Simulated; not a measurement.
# H_F in NaAsF6 (R-3), charge −1, part 2 of 2

Wanted: the geometry of H_F at charge −1 in NaAsF6 (R-3), and the states that it brings. We take a cell of 64 host atoms with 1 F taken out and 1 H put in.

Plane-wave PAW DFT, PBEsol; relaxation and single points of a defect supercell at fixed charge in a uniform background.

So far: The starting structure; Geometry, PBEsol.

## 2. Geometry, PBEsol (continued)

Level of this step: plane-wave PAW DFT, PBEsol; relaxation of all atoms of a defect supercell at fixed charge in a uniform background.

The steps of the relaxation:

```csv
step,energy less that of the first step (eV),largest force component (eV/Å)
1,0.0000,3.8432
2,-1.3559,2.3315
3,-1.9217,0.4566
4,-1.9630,0.3310
5,-2.0002,0.1214
6,-2.0033,0.0355
7,-2.0048,0.0303
8,-2.0059,0.0290
9,-2.0065,0.0130
10,-2.0065,0.0130
11,-2.0070,0.0143
```

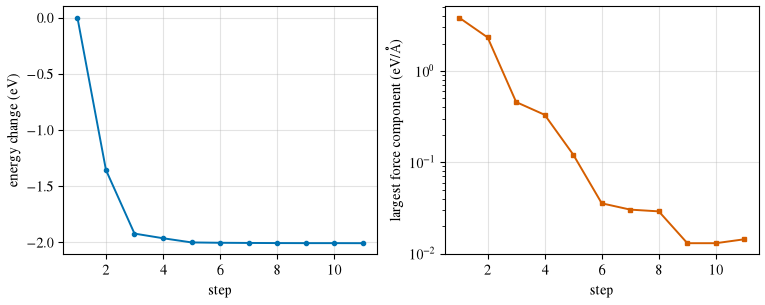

Energy and largest force along the relaxation.

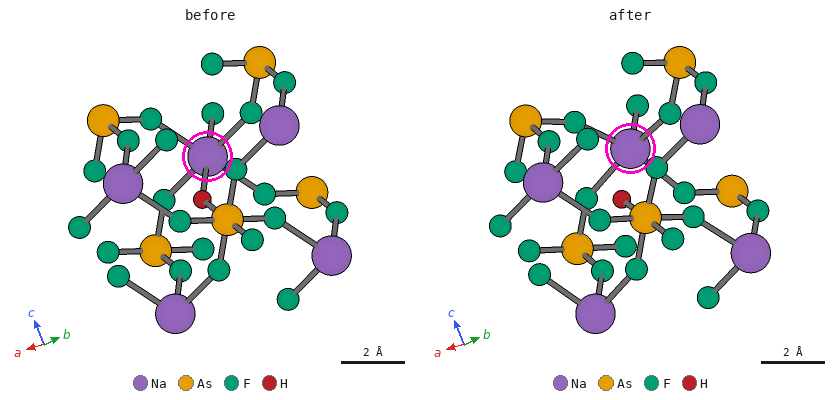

Before and after: the atoms that start within 5 Å of the centre. Na9, which moves most, is ringed if it is among them.

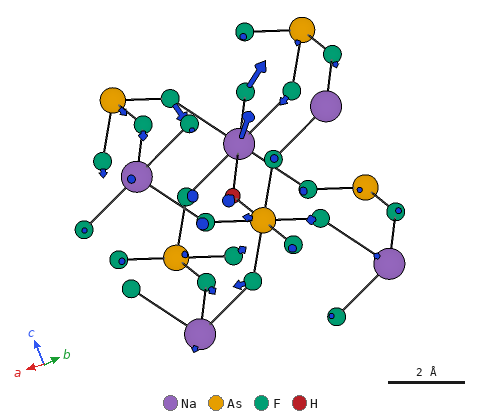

Displacements in the relaxation from the typed sites near the centre, exaggerated, the mean shift taken out; the longest in the cell stands for 0.38 Å.

The atoms that moved most (Å, from the sites as typed, ahead of the random displacement, the mean shift of all atoms taken out):

```
atom      dx      dy      dz  length
 Na9  -0.125  -0.263  -0.242   0.378
 F15  -0.188  -0.188  -0.093   0.282
 F45   0.026  -0.192  -0.186   0.269
 F38  -0.037  -0.217  -0.136   0.258
 H12   0.043   0.108   0.216   0.246
 F13  -0.047   0.184  -0.023   0.191
 F52   0.118  -0.116  -0.074   0.181
 As2  -0.019  -0.154  -0.083   0.176
```

The largest force component ends at 0.0143 eV/Å, within the tolerance of 0.02 eV/Å. The energy fell by 2.01 eV, counted from the randomly displaced start.

Neighbours of H12 at the end:

| atom | distance (Å) |
| --- | --- |
| As58 | 1.508 |
| F48 | 2.372 |
| F30 | 2.376 |
| F35 | 2.380 |
| F21 | 2.388 |
| Na9 | 2.924 |
| F47 | 3.148 |
| F13 | 3.190 |

## 3. Single point on the relaxed structure

The relaxed structure is kept and the sampling changed to a 2×2×2 shifted mesh. This run also reports how far each state near the gap is spread, and the spin density at the nuclei.

The sampling is now a 2×2×2 shifted mesh.

File qm1_M1.point/input.yaml:

```yaml
crystal:
  checkpoint: "../qm1_M1.relax.run"
  host: checkpoint
total_charge: -1
basis:
  ecutwfc: 420
  xc_grid: 2
hamiltonian:
  xc: pbesol
kpoints:
  mp_grid: { grid: [2, 2, 2], shift: [0.5, 0.5, 0.5] }
magnetization:
  spin_polarized: true
  initial_magnetization: 1
  spin_locking: { lock_magnetization: hard }
scf:
  occupations: { method: fermi_dirac, width: 0.01 }
  max_iter: 80
output:
  forces: true
  eigenvalues: true
  charged_corrections:
    epsilon: 1.84
    static_epsilon: [3.75, 3.75, 3.97]
    defect_position: [0.447889, 0.340623, 0.604626]
  eigenstates: { localisation: true }
  populations: true
  efg: {}
  band_densities: [{ bands: [v1, v1] }, { bands: [c1, c1] }]
  write_density: true
  write_potential: true
  volumetric_format: npy
  elf: true
checkpoint:
  read: "../qm1_M1.relax.run"
  write: "../qm1_M1.point.run"
  compress: false
  write_wavefunctions: false
  write_every: 100000
```

Command:

```console
$ dft run input.yaml --threads 4 --pin off --max-ram 7536MiB --backend cpu --events-out ev --progress --plain --runs-dir out
```

Numbers of over 12 decimals in the logs are rounded to 6 here.

Log:

```text
[...]
crystal.checkpoint: the structure is that of <dir>, a `relax` run, at its step 11: its result, under pbesol at a charge of -1 e; 64 atoms read, 0 with a starting moment; crystal.structure_sha256 for this input is
[...]
Crystal: 64 atoms, lattice volume = 948.449 Å³
Basis set: ecut = 420 eV, 18487 PW (Γ), exchange–correlation on 160×160×160 points (8 copies of the dense FFT grid, shifted against one another)
Bands: 326, of which v1, the nominal top of the filled ones, is band 262 counted from 1 (261 counted from 0)
Symmetry: 1 space group operations
[...]
k-points: 4 of 8 (time reversal used)
[...]
Stability of the state it starts from, as read at its close in the collinear treatment: not read negative (Ritz values of 1 − χ₀K, real part plus size of imaginary part, from 0.97 to 1.1, by its mixing steps under no symmetry); [...]
Starting moments: Σ|m| = 1 μB on 64 of 64 sites; this step starts from the density that it was given
[...]
iter 1 solved again at ethr=2.40e-6 eV; its pass at ethr=3.10e-3 eV (dr2=1.25e-2 eV) is discarded
[...]
SCF iter  11: F=-87962.486138 eV  HF=-87962.486138 eV  |F-HF|=1.99e-9  |Δ(HF+E_count)|=   7.44e-9  Δρ=2.22e-7 (↑2.22e-7 ↓1.73e-7)  dr2=1.27e-9  dr2_m=8.51e-11  M=1.000 μB ∫|m|=1.069 μB  ethr=1.23e-12  ⟨swp⟩=6.2  Hψ=11220  notcnv=0
SCF 1 converged in 11 iterations: F = -87962.486138 eV  dr2 = 1.27e-9
[...]
SCF converged after 11 iterations
[...]
Magnetization: 1.0000 μB (262.0000 up, 261.0000 down)
Absolute magnetization: 1.0298 μB (∫|ρ↑−ρ↓|, with the PAW one-centre terms)
[...]
Per-site moments (μB) at R_I (Å): [(0.00209544, 0.951598), (0.035048, 0.729235), (0.012479, 0.728952), [... 61 left out ...]
Free energy (F): -87962.486138 eV
[...]
Internal energy: -87962.486044 eV  (E = F + TS)
E sigma→0 (E₀):  -87962.486091 eV
Entropy (-TS):   -0.000094 eV (-0.001 meV/atom)
Fermi energy:    4.406344 (↑ 4.543449, ↓ 1.883632) eV
[...]
--- Forces (eV/Å), atoms counted from 1 ---
  atom   1  Na     0.00137495    -0.00715228    -0.01068981
  atom   2  As     0.00164368    -0.01594422    -0.00904052
  [... 6 atoms left out ...]
  atom   9  Na     0.00537927    -0.00765701     0.00102502
  [... 1 atom left out ...]
  atom  11  F      0.01314227     0.02271159    -0.01201400
  atom  12  H      0.00604583    -0.01498726    -0.00842243
  atom  13  F     -0.03831773     0.01144986    -0.03135658
  atom  14  F     -0.00419530    -0.00607703     0.00936397
  [... 6 atoms left out ...]
  atom  21  F     -0.01722708     0.00850309    -0.01582227
  [... 8 atoms left out ...]
  atom  30  F     -0.00840595    -0.00453272     0.01718131
  [... 4 atoms left out ...]
  atom  35  F      0.01067391     0.01415882    -0.01044556
  [... 12 atoms left out ...]
  atom  48  F      0.00586582     0.00064136     0.01011789
  [... 9 atoms left out ...]
  atom  58  As     0.00378113    -0.00282452     0.00238710
  [... 6 atoms left out ...]
  max |Σ_I F_I| component: 5.48e-6 eV/Å
--- PAW observables at the nuclei: V_zz in 10²¹ V/m², potentials from the cell's mean, atoms counted from 1 ---
  [... 16 lines on atoms farther from the defect left out ...]
  atom   9  Na V_zz =    +0.446725   η = 0.2028   by run symmetry: allowed
            electrostatic potential = -974.653090 V   contact ρ = 5875.603901 e/Å³   contact ρ_s (e/Å³): all electrons +0.169827, valence +0.164923
  [... 2 lines on atoms farther from the defect left out ...]
  atom  11  F  V_zz =   +19.288576   η = 0.0344   by run symmetry: allowed
[...]
atom  12  H  V_zz =    +1.401253   η = 0.0172   by run symmetry: allowed
[...]
atom  13  F  V_zz =   +19.278952   η = 0.0305   by run symmetry: allowed
[...]
atom  14  F  V_zz =   +18.956086   η = 0.0175   by run symmetry: allowed
[...]
atom  21  F  V_zz =   +17.477824   η = 0.0414   by run symmetry: allowed
[...]
atom  30  F  V_zz =   +17.503430   η = 0.0332   by run symmetry: allowed
[...]
atom  35  F  V_zz =   +17.498170   η = 0.0255   by run symmetry: allowed
[...]
atom  48  F  V_zz =   +17.372710   η = 0.0459   by run symmetry: allowed
[...]
atom  58  As V_zz =   -17.171226   η = 0.0114   by run symmetry: allowed
[...]
--- Charged-cell corrections in eV (Makov–Payne, q = -1.000 e, ε = 1.840 of the electrons, [3.750, 3.750, 3.970] with the ions) ---
[...]
E_corr1          = +1.149344  (monopole, q²α_M/2εL)
  F Makov-Payne    = n/a  (the rows are of the electrons' constant alone; dft place-levels tells what screens the charge)
[...]
--- Band table (eV; the first three rows and the last of 8) ---
[...]
[... further k-points left out ...]
--- Löwdin populations: 64 sites ---
  site symbol       q [e]    m [muB]
     0     Na      8.2217     0.0204
     1     As     12.8438     0.0770
  [... 6 atoms left out ...]
     8     Na      8.2139     0.0232
  [... 1 atom left out ...]
    10      F      7.4718     0.0093
    11      H      1.0227     0.0013
    12      F      7.4762     0.0111
    13      F      7.4785     0.0143
  [... 6 atoms left out ...]
    20      F      7.4958     0.0007
  [... 8 atoms left out ...]
    29      F      7.4960     0.0008
  [... 4 atoms left out ...]
    34      F      7.4968     0.0007
  [... 12 atoms left out ...]
    47      F      7.4955     0.0008
  [... 9 atoms left out ...]
    57     As     13.0400     0.0023
  [... 6 atoms left out ...]
  spilling = 0.004706 (of n_electrons = 523.000000)
--- Band densities, each state counted as filled ---
  window                                       electrons  max residual (eV)  cut levels
  bands: [v1, v1]                    1.000000 + 1.000000             1.8e-4           0
  bands: [c1, c1]                    1.000000 + 1.000000             1.5e-4           0
```

Wall time 4.6 min (4 threads of Arm Neoverse V1, shared host); peak memory 5.8 GiB; 17 min of CPU time.

Reading the cycles: dr2 is the Hartree energy of the density residual (eV), the measure of convergence; HF is the Harris–Foulkes estimate of the energy, which meets the free energy F at convergence.

Under PBEsol at a 2×2×2 shifted mesh the largest force component on this structure is 0.06 eV/Å.

From eigenstates.tsv, first k-point; energies on the run's zero. The participation number counts the atoms that a state is spread over, of 64; bands count from 0.

```csv
spin,band,energy (eV),occupation,participation,largest share on,share
down,255,-1.107,1.00,20.2,F52,0.10
down,256,-1.099,1.00,8.7,F5,0.19
down,257,-1.085,1.00,11.8,F39,0.14
down,258,-1.045,1.00,5.4,F24,0.22
down,259,-0.875,1.00,4.3,F35,0.25
down,260,-0.585,1.00,5.2,H12,0.31
down,261,4.335,0.00,46.1,As42,0.05
down,262,4.820,0.00,29.7,As34,0.09
down,263,4.883,0.00,15.9,As42,0.14
down,264,4.919,0.00,13.2,As2,0.20
down,265,4.948,0.00,11.7,As50,0.21
up,256,-1.117,1.00,11.7,F5,0.15
up,257,-1.099,1.00,11.5,F55,0.18
up,258,-1.066,1.00,5.5,F24,0.22
up,259,-0.877,1.00,4.2,F35,0.25
up,260,-0.588,1.00,5.2,H12,0.31
up,261,4.268,1.00,44.7,As42,0.05
up,262,4.748,0.00,27.5,As34,0.09
up,263,4.798,0.00,15.5,As42,0.14
up,264,4.824,0.00,10.4,As2,0.23
up,265,4.900,0.00,10.0,As50,0.23
up,266,4.916,0.00,15.5,As18,0.14
```

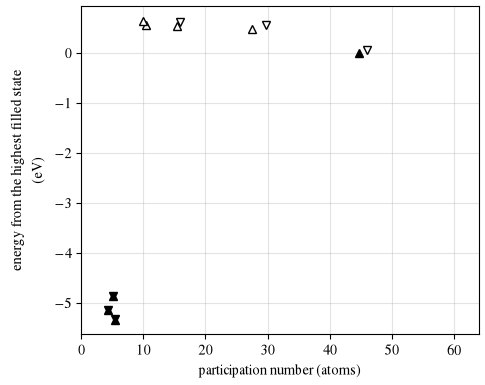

States next to the filling edge at the first k-point: energy against spread. Filled marks are occupied, open marks empty; triangles up and down are the spins.

Valence electrons by atom (Löwdin), nearest atoms first, with the excess over far atoms of the same element, which can also hold differences between inequivalent host sites (the log counts sites from 0):

| atom | distance from the centre (Å) | electrons | excess |
| --- | --- | --- | --- |
| H12 | 0.25 | 1.023 | - |
| As58 | 1.70 | 13.040 | 0.229 |
| F21 | 2.40 | 7.496 | 0.031 |
| F35 | 2.49 | 7.497 | 0.032 |
| F30 | 2.53 | 7.496 | 0.031 |
| F48 | 2.62 | 7.496 | 0.031 |
| Na9 | 2.70 | 8.214 | -0.008 |
| F13 | 3.08 | 7.476 | 0.011 |

The atoms' spheres hold 0.66 of the 1 μB, none over 0.04 μB.

Contact couplings A = (2/3) μ0 ge μB gN μN ρs / (2S h), for each element's most abundant magnetic isotope:

| atom | isotope | distance from the centre (Å) | contact spin density (e/Å³) | A (MHz) |
| --- | --- | --- | --- | --- |
| As2 | 75As | 6.35 | 15.4 | 1757.7 |
| As42 | 75As | 4.24 | 14.5 | 1653.5 |
| As26 | 75As | 4.92 | 12.1 | 1373.2 |
| As34 | 75As | 4.01 | 11.5 | 1305.0 |
| As18 | 75As | 4.73 | 9.18 | 1044.6 |
| As10 | 75As | 5.09 | 7.17 | 816.3 |
| As50 | 75As | 5.80 | 6.01 | 684.4 |
| F24 | 19F | 5.85 | 0.367 | 228.8 |
| F15 | 19F | 4.89 | 0.365 | 227.7 |
| F27 | 19F | 6.09 | 0.364 | 226.7 |

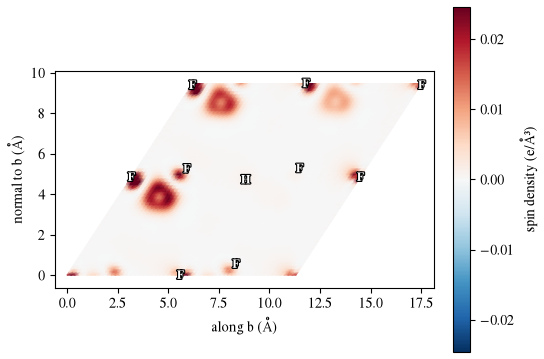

Spin density in the bc plane at fractional x = 0.448, through the centre, with atoms of F and H within 0.45 Å of it.

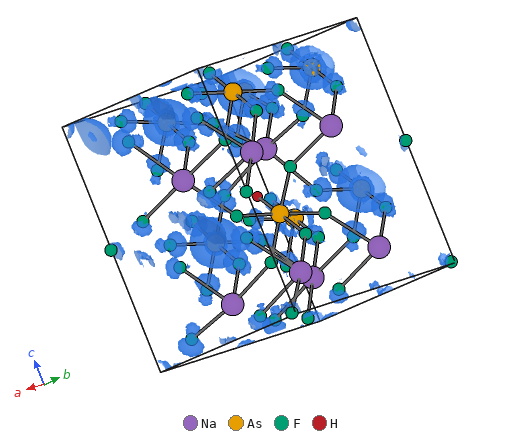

Surfaces of spin density = ±0.011 e/Å³, which hold about 50 % of the integral of its size. The two colours are the two signs. Bonds to atoms that aren't drawn are left out.

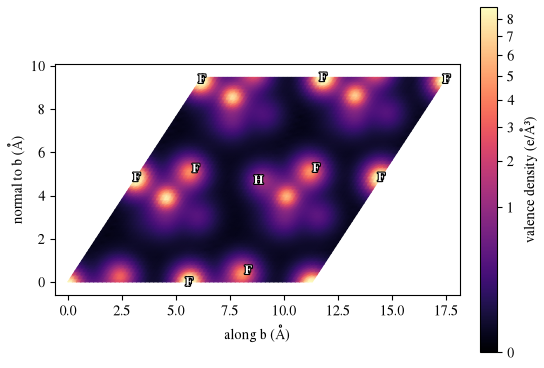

Valence density in the bc plane at fractional x = 0.448, through the centre, with atoms of F and H within 0.45 Å of it. It is the smooth field of the valence electrons, not physical close to the nuclei. The colour scale is stretched toward low values.

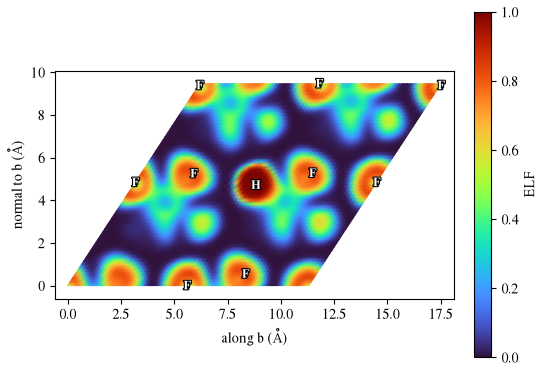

ELF in the bc plane at fractional x = 0.448, through the centre, with atoms of F and H within 0.45 Å of it. It is the smooth field of the valence electrons, not physical close to the nuclei.

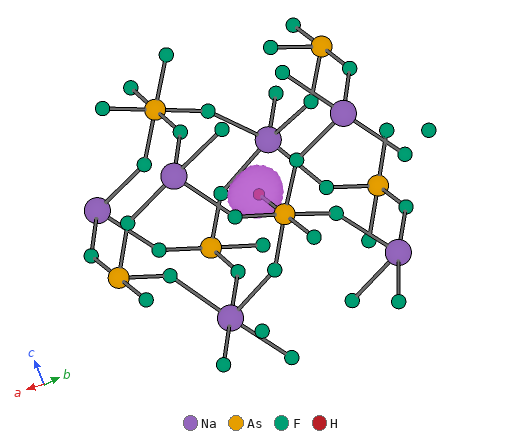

Surface of ELF = 0.85. Atoms within 5.5 Å of the centre are drawn. Bonds to atoms that aren't drawn are left out.

## 4. Summary of results

```json
{
 "charge": "−1",
 "total moment": "1.00 μB, locked in the input",
 "energy gained in the first finished relaxation of this state as set up": "2.01 eV, from the randomly displaced start",
 "largest displacement from the ideal sites": "0.38 Å",
 "neighbours of H12": "As 1.51, F 2.37, F 2.38, F 2.38, F 2.39, Na 2.92 Å",
 "move of H12 off its site": "0.25 Å",
 "states at the filling edge": "highest filled above lowest empty"
}
```

In words: At charge −1 the cell relaxes by 2.01 eV from its start (a figure that depends in part on that start) in its first finished relaxation; after the last one (PBEsol) atoms stand up to 0.38 Å from the ideal sites. The energy fell by 2.007 eV from the randomly displaced start; against the sites as typed, Na9 ends farthest off, by 0.38 Å, once the mean shift is taken out. Under PBEsol at a 2×2×2 shifted mesh, the highest filled level lies above the lowest empty one, over k-points or spin channels, under a smearing of 0.01 eV. Under PBEsol the spin or a carrier reads as spread out; as far as it is, those hyperfine couplings shrink as the cell grows and aren't those of a centre alone. Keep in mind: PBEsol makes the gap too small and tends to spread out bound carriers.

[Logs are printed without paths, hosts, clocks, repeated set-up lines and the standing remarks that a program may print on its own settings, such as how far it seeks lower states.]

[Hosts, paths, dates, database ids (printed as entryN), source tags and the programs' standing remarks are cut or masked in the printed files.]

[A defect's name tells the site on which it was built; relaxed atoms can leave that site.]

[For some hosts the program warned that the k-mesh of the response run may be too coarse for force constants and the static dielectric constant; such warnings are not shown here.]
